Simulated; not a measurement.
Consider Se.

Input

```
crystal:
  lattice:
    - [3.8282306585, 0.0, 0.0]
    - [-1.9141153292, 3.3153450018, 0.0]
    - [0.0, 0.0, 5.790581694]
  atoms:
    - { symbol: Se, position: [0.2319818075, 0.0, 0.3333333333] }
    - { symbol: Se, position: [0.0, 0.2319818075, 0.6666666667] }
    - { symbol: Se, position: [0.7680181925, 0.7680181925, 0.0] }
basis:
  ecutwfc: 420
kpoints:
  mp_grid: { grid: [9, 9, 8] }
hamiltonian:
  xc: pbe
  dispersion: d3bj
scf:
  occupations: { method: gaussian, width: 0.05 }
output:
  forces: true
  stress: true
  eigenvalues: true
  write_density: true
  write_potential: true
  elf: true
  volumetric_format: npy
```

Launched as:

```sh
dft run input.yaml --threads 1 --pin off --max-ram 2048MiB --backend cpu --events-out ev --progress --plain --runs-dir out
```

Below, planes, directions and counts refer to the conventional cell (a = 3.83 Å, b = 3.83 Å, c = 5.79 Å, α = 90.00°, β = 90.00°, γ = 120.00°).

Space group P3₁21; changed on purpose from its base cell (shift of Se1 along [1 0 0], its symmetry partners moved alike: -0.062 A in the relaxed cell; c/a of the conventional cell at fixed volume 1.5126).

Theory: DFT PBE+D3(BJ), scalar-relativistic, plane waves, PAW.

Predict the valence pseudo-density and electron localisation function between the atoms.

Answer. Se–Se (2.47 Å): ρ is about 0.55 e/Å³ halfway; the ELF peaks at about 0.70 between the atoms.

Does the calculation make it a metal, or give it a gap?

Answer. It is gapless in this calculation (a metal or semimetal).

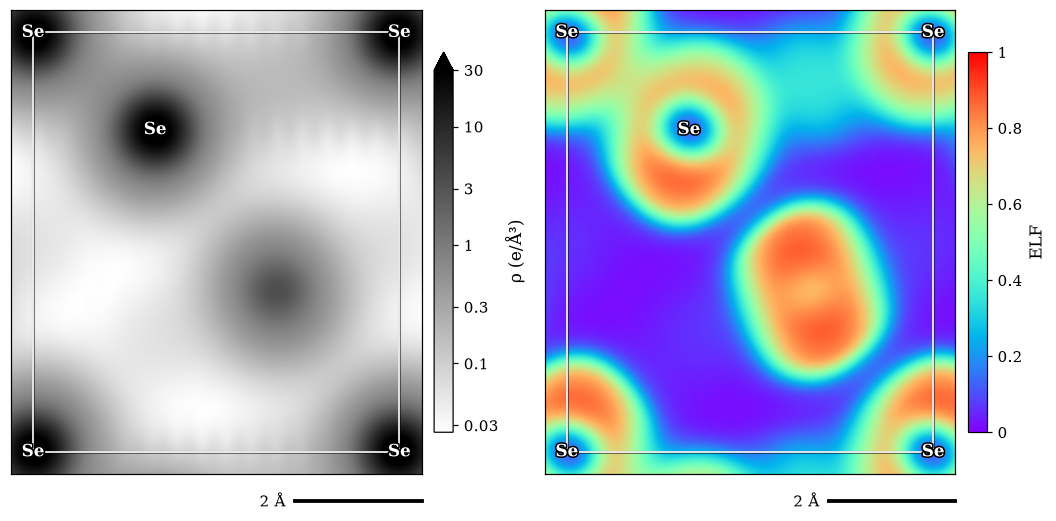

Computed valence pseudo-density and electron localisation function on the (110) plane of the conventional cell, in this order. Atoms just off the plane (Se, 0.6 Å away) can leave unmarked features too.

In a PAW calculation such maps are meaningful between the atoms, not at the nuclei.

Time and hardware: the PBE+D3(BJ) single point behind this (3 atoms in its input) took 4.2 s on one thread of AMD EPYC 9R45 (Zen 5), with a peak memory of 0.46 GiB. The host was shared with other jobs. The program was a development build.
